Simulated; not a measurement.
FeO: single-point calculation

FeO (4 atoms in the cell), computed with DFT PBE+U, scalar-relativistic, plane waves, PAW, Ueff = 4 eV on Fe d, spin-polarised.

The structure derives from an entry of the Crystallography Open Database. It belongs to a series of runs on one base structure; here: antiferromagnetic, doubled cell, propagation vector (0, 1/2, 1/2). Figures and captions count atoms from 1; the log counts them from 0 in places.

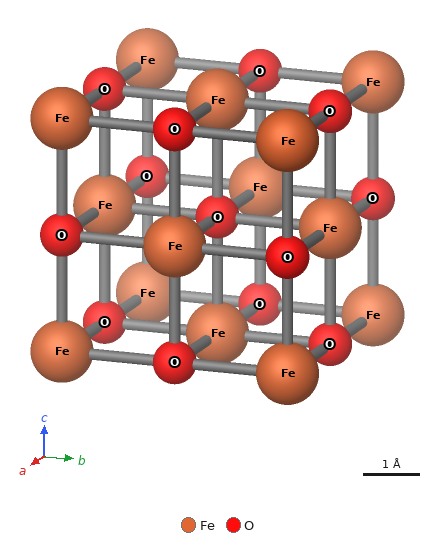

**Figure 1.** The structure as given in the input (ball-and-stick view of the cell 2 times as large as that of the calculation, set on its symmetry axes, seen slightly off an axis). Near neighbours in the crystal (not all of them lie inside the picture): Fe has 6 O at 2.16 Å; O has 6 Fe at 2.16 Å.

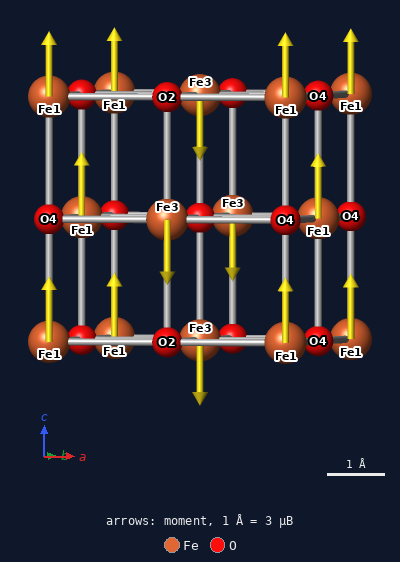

**Figure 2.** Magnetic moments of the sites as yellow arrows (ball-and-stick view of the cell 2 times as large as that of the calculation, set on its symmetry axes, seen at an oblique angle; atoms are numbered from 1 in the order of the input); small moments hardly show. The run is collinear, so the axis drawn is arbitrary. Site moments: Fe3 (−3.46 μB); Fe1 (3.46 μB); O4 (0.06 μB); O2 (−0.06 μB). They are counted near the atoms and needn't add up to the moment of the cell.

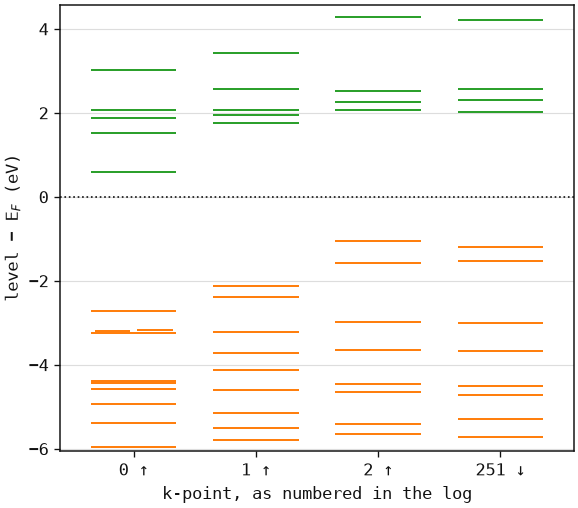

**Figure 3.** Kohn–Sham levels near the Fermi level (dotted) at the few k-points that the log prints; levels within 0.02 eV of each other stand side by side. Among these points the highest filled and lowest empty levels are 1.63 eV apart; the gap on the full mesh, 1.16 eV, has an edge at a point that isn't printed.

The input that produced these results follows, with the program's output.

The input:
```yaml
crystal:
  lattice:
    - [0.0, 2.1554001622, 2.1554001622]
    - [4.3108003244, 2.1554001622, 2.1554001622]
    - [4.3108003244, 4.3108003244, 0.0]
  atoms:
    - { symbol: Fe, position: [0.0, 0.0, 0.0], spin: 4.0 }
    - { symbol: O, position: [0.5, 0.5, 0.0] }
    - { symbol: Fe, position: [0.0, 0.0, 0.5], spin: -4.0 }
    - { symbol: O, position: [0.5, 0.5, 0.5] }
basis:
  ecutwfc: 420
  ecutrho_ratio: 4
kpoints:
  mp_grid: { grid: [10, 10, 5] }
hamiltonian:
  xc: pbe
  hubbard: { sites: [{ species: Fe, l: d, u_eff: 4.0 }] }
scf:
  occupations: { method: gaussian, width: 0.05 }
  lower_state_search: "off"
output:
  forces: true
  stress: true
  eigenvalues: true
  populations: true
  hubbard: { sites: [{ species: Fe, l: d }] }
magnetization:
  spin_polarized: true
checkpoint:
  read: start.run
  write: ck
  compress: false
  write_wavefunctions: false
  write_every: 100000
```

Run as:
```bash
dft run input.yaml --threads 4 --pin off --max-ram 9216MiB --backend cpu --events-out ev --progress --plain --runs-dir out
```

The program's output:
```
checkpoint.read: the saved state is not known to keep all of this run's symmetry; the run is made under 2 of its 16 symmetry operations, on 252 k-points of its mesh in the place of 63
basis.fft_grid_basis auto: the FFT boxes are laid along the combinations [[1, 0, 0], [0, 1, -1], [-1, 1, 0]] of the cell's own vectors, 3.048, 3.048 and 4.311 Å long. The dense box has 24×24×30 points. Along the cell's own vectors, as sized, it would have 24×36×45, 2.25 times as many. basis.fft_grid_basis: typed keeps the cell's own vectors: state it where this run's energies or levels are differenced outside the engine with another run's, or held beside a run that keeps those vectors.
Fe: projections on atomic orbitals take those of the free atom [Ne] 3s2 3p6 3d6 4s2, of charge +0.00 (hamiltonian.pseudopotentials.projection_atoms); the dataset's partial waves leave at most 1.1e-6 of an orbital's norm unspanned inside its sphere
O: projections on atomic orbitals take those of the free atom [He] 2s2 2p4, of charge +0.00 (hamiltonian.pseudopotentials.projection_atoms); the dataset's partial waves leave at most 1.9e-8 of an orbital's norm unspanned inside its sphere
Engine: dft, x86_64-unknown-linux-gnu
Pseudopotentials: kind: paw
Pseudopotential: Fe, paw, valence charge 16, recommended cutoff 420 eV (normal), Fe.paw
Pseudopotential: O, paw, valence charge 6, recommended cutoff 420 eV (normal), O.paw
Functional definition: PBE
  parameter kappa = 0.804
  parameter beta = 0.06672455060314922
  exchange = pbe_x(kappa = kappa, mu = beta*pi^2/3)
  correlation = pbe_c(beta = beta)
Crystal: 4 atoms, lattice volume = 40.054 Å³
Basis set: ecut = 420 eV, 775 PW (Γ), FFT grids on a1, a2−a3, −a1+a2, exchange–correlation on 48×48×60 points (8 copies of the dense FFT grid, shifted against one another)
Bands: 32, of which v1, the nominal top of the filled ones, is band 22 counted from 1 (21 counted from 0)
Symmetry: 2 space group operations
k-points: 252 of 500
Non-local potential: Fe, projectors of the file, l = 0: 3, l = 1: 2, l = 2: 3, l = 3: 1
Non-local potential: O, projectors of the file, l = 0: 2, l = 1: 2, l = 2: 1
PAW form: soft (Blöchl's): semilocal exchange-correlation on the pseudo side does not see the compensation charge
PAW one-centre angular grid: Fe, 590 points (default); XC on 64 Gauss nodes
PAW one-centre angular grid: O, 110 points (default); XC on 64 Gauss nodes
Initial density: read from a saved state, or passed on in memory by an earlier SCF of this step, an earlier step, the calling program or the single point that the run made first
Stability of the state it starts from, as read at its close in the collinear treatment: could not be told (lowest Ritz value 0.046 of the free energy's curvature over one without interaction, by its minimisation under the symmetry group of the SCF that read it); nothing settles its magnetic order
Starting moments: Σ|m| = 8 μB on 2 of 4 sites; this step starts from the density that it was given
Initial wavefunctions: pseudopotential atomic-orbital guess
Functional: x = pbe(κ = 0.804, μ = 0.2195149727645171), c = pbe(β = 0.06672455060314922)
iter 1 solved again at ethr=7.19e-9 eV; its pass at ethr=3.10e-3 eV (dr2=3.16e-6 eV) is discarded
SCF iter   1: F=—  HF=-10091.922369 eV  |F-HF|=—  |Δ(HF+E_count)|=         —  Δρ=2.02e-5 (↑2.02e-5 ↓2.02e-5)  dr2=2.69e-7  dr2_m=5.66e-8  M=0.000 μB ∫|m|=7.663 μB  β_m=0.30  ethr=7.19e-9  ⟨swp⟩=3.2  Hψ=104976  notcnv=0
preconditioner: auto → none  [insulator: Δε(μ)=1.160 eV  Ē_g=13.426 eV  σ=0.050 eV  W_gap=1.00  n_scr=14 (ndim 8)  ℏωp=31.0 eV  f_vac=0.000  D(μ)=0.00/eV (n_scr^D=0)  ε∞_Penn≈6.3]
SCF iter   2: F=-10091.922369 eV  HF=-10091.922369 eV  |F-HF|=3.10e-8  |Δ(HF+E_count)|=   2.76e-8  Δρ=1.23e-5 (↑1.22e-5 ↓1.23e-5)  dr2=3.07e-8  dr2_m=3.45e-8  M=0.000 μB ∫|m|=7.663 μB  ethr=2.27e-10  ⟨swp⟩=3.4  Hψ=61120  notcnv=0
SCF 1 converged in 2 iterations: F = -10091.922369 eV  dr2 = 3.07e-8
  greatest PAW one-centre occupation: 1.005 electrons in one spin orbital (limit 2), on the Fe atom at site 2 (counted from 0), in its partial waves of l = 1
SCF converged after 2 iterations
Magnetization: 0.0000 μB (22.0000 up, 22.0000 down)
Absolute magnetization: 7.6633 μB (∫|ρ↑−ρ↓|, with the PAW one-centre terms)
Spin contamination: 3.9882 ħ² per cell (⟨S²⟩ above its minimum at these occupations)
Per-site moments (μB) at R_I (Å): [(3.4592881934246003, 0.8891025669075), (-0.06063947540954435, 0.8891025669075), (-3.4592884420569634, 0.8891025669075), (0.06063963904881366, 0.8891025669075)]
Free energy (F): -10091.922369 eV
Harris-Foulkes:  -10091.922369 eV  (|F-HF|=3.10e-8)
Internal energy: -10091.922369 eV  (E = F + TS)
E sigma→0 (E₀):  -10091.922369 eV
Fermi energy:    14.507887 eV
--- Per-component energies (eV) ---
  E_band       = -551.486898
  E_kinetic    = 1030.969119
  E_local      = -5203.325530  (includes V_loc(G=0)·N_el)
  E_nonlocal   = 562.937389
  E_hartree    = 2124.503408
  E_xc         = -376.287437
  E_vxc        = -482.467390  (∫ρ·V_xc dr)
  E_hubbard    = 1.233412  (on-site DFT+U / exact-exchange correction)
  E_vhub       = -22.595083  (the Hubbard potential's part of the band-sum identity)
  E_paw        = -3061.046755  (= ΣΔE_a)
  E_vpaw       = -686.031013  (= ΣTr[D̂ρ^β])
  E_aug_tail   = 0.006860  (compensation charges beyond the density's cutoff)
  E_ewald      = -5170.912835
  E_smearing   = -0.000000  (= −TS)
  E_closure    = 0.000000  (closes the sum)
  Σ components = -10091.922369   (vs F -10091.922369, Δ=0.00e0)
--- Forces (eV/Å), atoms counted from 1 ---
  atom   1  Fe     0.00000000     0.00000000     0.00000000
  atom   2  O      0.00000000     0.00000000     0.00000000
  atom   3  Fe     0.00000000     0.00000000     0.00000000
  atom   4  O      0.00000000     0.00000000     0.00000000
  max |Σ_I F_I| component: 0.00e0 eV/Å
--- Stress (GPa, compression-positive) ---
       10.414246       1.664520      -1.664535
        1.664503      13.145671       0.081361
       -1.664506       0.081360      13.145879
  P = ⅓ Tr σ = 12.2353 GPa (122.353 kbar)
--- Band table (eV; the first three rows and the last of 504) ---
  k-point 0 ↑: bands = ["-75.3054", "-71.0546", "-42.4528", "-40.8161", "-40.7724", "-37.5891", "-37.0114", "-36.9906", "-5.6753", "-4.5130", "7.5848", "8.0342", "8.5374", "9.1130", "9.5616", "9.9285", "10.0816", "10.1236", "11.2647", "11.3116", "11.3258", "11.7878", "15.0881", "16.0392", "16.3751", "16.5690", "17.5218", "20.6080", "23.7448", "25.9752", "29.6566", "29.7786"]
  k-point 1 ↑: bands = ["-75.3048", "-71.0539", "-42.4545", "-40.8154", "-40.7793", "-37.5914", "-37.0103", "-36.9995", "-5.4125", "-4.4411", "7.4067", "7.6356", "8.0638", "8.7188", "8.9940", "9.3704", "9.8967", "10.3884", "10.7944", "11.2917", "12.1284", "12.3750", "16.2595", "16.4488", "16.5668", "17.0777", "17.9246", "21.6109", "23.7437", "24.5099", "27.5683", "29.3248"]
  k-point 2 ↑: bands = ["-75.3044", "-71.0526", "-42.4573", "-40.8145", "-40.7898", "-37.5953", "-37.0144", "-37.0083", "-4.8339", "-4.4405", "6.4332", "7.1775", "7.5028", "7.8553", "8.8509", "9.1001", "9.8643", "10.0544", "10.8579", "11.5293", "12.9387", "13.4535", "16.5686", "16.7559", "17.0169", "18.7852", "19.3267", "21.8146", "23.6923", "24.0390", "25.2223", "26.4029"]
  k-point 251 ↓: bands = ["-75.3041", "-71.0522", "-42.4581", "-40.8358", "-40.7718", "-37.5965", "-37.0354", "-36.9912", "-4.5949", "-4.5626", "6.3750", "7.0635", "7.5283", "7.8428", "8.7795", "9.2199", "9.7961", "10.0015", "10.8456", "11.5119", "12.9787", "13.3237", "16.5235", "16.8136", "17.0766", "18.7165", "20.6717", "20.8443", "24.4594", "24.6063", "24.6479", "25.0227"]
Occupation matrices written to [file]
--- Löwdin populations: 4 sites ---
  site symbol       q [e]    m [muB]
     0     Fe     14.7922     3.6926
     1      O      7.0840    -0.0840
     2     Fe     14.7922    -3.6926
     3      O      7.0840     0.0840
  spilling = 0.005628 (of n_electrons = 44.000000)
--- Occupation matrices: 2 shells (run DFT+U table (all-electron-ortho-atomic); ε = 4.84e-3) ---
  Fe0 d_3D: site group Oh (m-3m); on the run's cell D4h (4/mmm)
  Fe0 d_3D up     Tr n = 4.9801  λ = 0.993 0.995 0.995 0.998 0.999  [5× z2 0.20 (T2g 0.60) T2g(0.60)/Eg(0.40)]
  Fe0 d_3D dn     Tr n = 1.2853  λ = 0.041 0.044 0.103 0.114 0.985  [2× xy 0.49 (T2g 0.99) T2g(0.99)/Eg(0.73) | z2 0.97 (Eg 0.99) Eg(0.99)/B2g(0.62) | x2-y2 0.98 (Eg 1.00) Eg(1.00)/A1g(0.64) | xz 0.52 (T2g 1.00) T2g(1.00)/Eg(0.52)]
  Fe2 d_3D: site group Oh (m-3m); on the run's cell D4h (4/mmm)
  Fe2 d_3D up     Tr n = 1.2853  λ = 0.041 0.044 0.103 0.114 0.985  [2× xz 0.49 (T2g 0.99) T2g(0.99)/Eg(0.73) | x2-y2 0.84 (Eg 0.99) Eg(0.99)/B2g(0.62) | z2 0.85 (Eg 1.00) Eg(1.00)/A1g(0.64) | xy 0.52 (T2g 1.00) T2g(1.00)/Eg(0.52)]
  Fe2 d_3D dn     Tr n = 4.9801  λ = 0.993 0.995 0.995 0.998 0.999  [5× z2 0.20 (T2g 0.60) T2g(0.60)/Eg(0.40)]
  Tr n, λ and their labels are of the run-group-symmetrised matrices; stabiliser: 4 of 64 elements of G0×{1,Θ} (closed), max defect 4.1e-5 at τ = 1.0e-3
```

File populations.tsv:
```
# site	symbol	l	j	q_up	q_dn
# orbitals = lowdin
# n_electrons = 44.000000
# spilling = 0.005628
# projection_atom_Fe: [Ne] 3s2 3p6 3d6 4s2
# projection_atom_O: [He] 2s2 2p4
0	Fe	0_3S	-	0.996067	0.996513
0	Fe	0_4S	-	0.265296	0.230277
0	Fe	1_3P	-	2.998882	2.998571
0	Fe	2_3D	-	4.982144	1.324448
1	O	0_2S	-	0.913310	0.927243
1	O	1_2P	-	2.586667	2.656775
2	Fe	0_3S	-	0.996513	0.996067
2	Fe	0_4S	-	0.230277	0.265296
2	Fe	1_3P	-	2.998571	2.998882
2	Fe	2_3D	-	1.324448	4.982144
3	O	0_2S	-	0.927243	0.913310
3	O	1_2P	-	2.656775	2.586667
```

Results in brief:

| quantity | value |
| --- | --- |
| outcome | converged |
| space group (tolerance 0.01 Å) | Fm-3m (225) |
| electrons treated | 44 |
| free energy | −10091.9224 eV |
| Fermi energy | 14.508 eV |
| gap on the k-point mesh | 1.16 eV |
| net moment of the cell | 0.00 μB |
| integrated absolute moment | 7.66 μB |
| pressure | 12.24 GPa |
| largest force (length of the vector) | under 0.001 eV/Å |
| hardware | 4 threads of Intel Xeon (Granite Rapids), 32 GiB of memory available, shared host |
| wall time | 6.8 s (CPU time 24 s) |
| peak memory | 0.94 GiB |

The program warns: the state was not tested for a lower one. The cell is under a pressure of 12.2 GPa at this level, so it is not at its equilibrium volume.
